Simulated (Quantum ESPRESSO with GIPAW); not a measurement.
# Octahedral tilting in CaTiO3 seen by 47Ti

Starting from the cubic perovskite, neighbouring octahedra are turned by θ about [001] in opposite senses, in all three directions (tilt system a⁰a⁰c⁻). The cell and the cations are held, so the in-plane bonds lengthen as 1/cos θ. GIPAW with PBEsol and plane-wave PAW files from pslibrary 1.0.0 recipes (Ti spn, Ca spn, O n), cutoffs 60 and 576 Ry, a 5×5×5 mesh in every shielding run (Quantum ESPRESSO with GIPAW, a patched development version), without spin-orbit coupling. The atoms are held where the series puts them. The cells were built for this series from an entry of the Crystallography Open Database, taken as a prototype, and need not be stable phases.

One member of the series, CaTiO3 (I4/mcm) at 6 °, as used in the shielding run:

```xyz
10
Lattice="0.0000 3.8300 3.8300 3.8300 0.0000 3.8300 3.8300 3.8300 0.0000" Properties=species:S:1:pos:R:3 pbc="T T T"
Ti    0.0000    0.0000    0.0000
Ti    3.8300    3.8300    3.8300
Ca    1.9150    1.9150    1.9150
Ca    5.7450    5.7450    5.7450
O     1.9150    4.0313    3.8300
O     3.6287    1.9150    3.8300
O     3.8300    3.8300    1.9150
O     5.7450    3.6287    3.8300
O     4.0313    5.7450    3.8300
O     3.8300    3.8300    5.7450
```

| angle θ (°) | θ² (deg²) | mean bond at Ti (Å) | σ_iso of Ti (ppm) |
| --- | --- | --- | --- |
| 0 | 0.00 | 1.9150 | -192.68 |
| 1.5 | 2.25 | 1.9154 | -192.95 |
| 3 | 9.00 | 1.9168 | -193.80 |
| 4.5 | 20.25 | 1.9189 | -195.28 |
| 6 | 36.00 | 1.9220 | -197.47 |
| 7.5 | 56.25 | 1.9260 | ? |
| 9 | 81.00 | 1.9309 | -204.44 |
| 10.5 | 110.25 | 1.9367 | -209.57 |
| 12 | 144.00 | 1.9435 | -216.11 |

**Task.** Fit σ_iso of Ti against x, the square of the angle in deg²; judge whether a straight line is enough, and predict the withheld row (x = 56.25 deg²).

1. The 8 known rows give Σx = 402.75, Σy = -1602.30, Σx² = 41244.1875 and Σxy = -84026.2500.

2. Slope b = (nΣxy − ΣxΣy)/(nΣx² − (Σx)²) = -0.16026 and intercept a = (Σy − bΣx)/n = -192.219 ppm.

3. Residuals y − a − bx, in the order of the table: -0.46, -0.37, -0.14, +0.18, +0.52, +0.76, +0.32, -0.81 ppm; r.m.s. 0.50 ppm, R² = 0.996. They bend, and a quadratic term takes most of them away: y = -192.67802 − 0.1227702 x − 2.77135e-4 x², r.m.s. 0.0073 ppm.

4. At x = 56.25 deg², inside the fitted range, the line gives -201.23 ppm and the parabola -200.46 ppm.

5. The run gives -200.47 ppm. The line misses by -0.76 ppm, the parabola by +0.01 ppm; that is within twice the r.m.s. of the parabola. Verdict: a line is not enough; the parabola both fits and predicts better.

Between neighbouring rows of the full table the slope is -1.2 ppm for 10 deg² of θ² at the low end and -1.9 at the high end. Turning by −θ gives the same structure shifted by one cell, so a mean over an element is even in θ: hence the fit against θ². The macroscopic shape term is left out. It is common to all sites of a cell; for a sphere, judged roughly from the xx and yy parts of the valence susceptibility, it lies between 4.3 and 4.9 ppm in these runs.

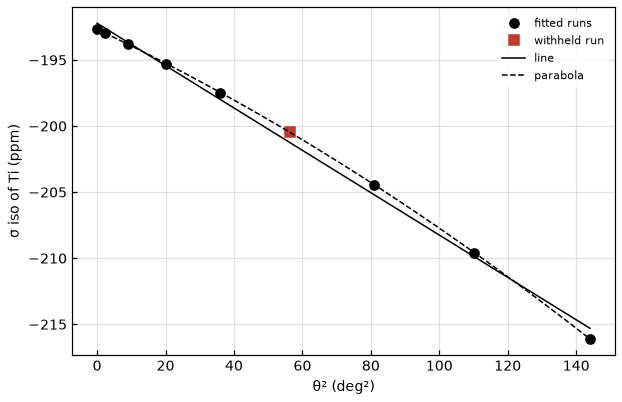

σ_iso of Ti against θ².

Measured cost of this study's runs, whether or not they are used above (PBEsol, CaTiO3, 10 atoms, cutoff 60 Ry), all on 4 MPI ranks of Arm Neoverse V1, shared host:

| program | run | k-mesh | runs | wall time |
| --- | --- | --- | --- | --- |
| Quantum ESPRESSO's pw.x | SCF | 4×4×4 | 9 | 98 s to 3.6 min each |
| Quantum ESPRESSO's pw.x | SCF | 5×5×5 | 9 | 4 to 5.5 min each |
| Quantum ESPRESSO's gipaw.x | NMR shieldings | 5×5×5 | 9 | 16 to 33 min each |

Each time is that of one step. Some steps read the files of earlier runs, which need not all be listed here.

[Logs are printed without paths, hosts, clocks, repeated set-up lines and the standing remarks that a program may print on its own settings, such as how far it seeks lower states.]

[Hosts, paths, dates, database ids (printed as entryN), source tags and the programs' standing remarks are cut or masked in the printed files.]

[This study's Quantum ESPRESSO runs used a patched development version (8.0dev).]
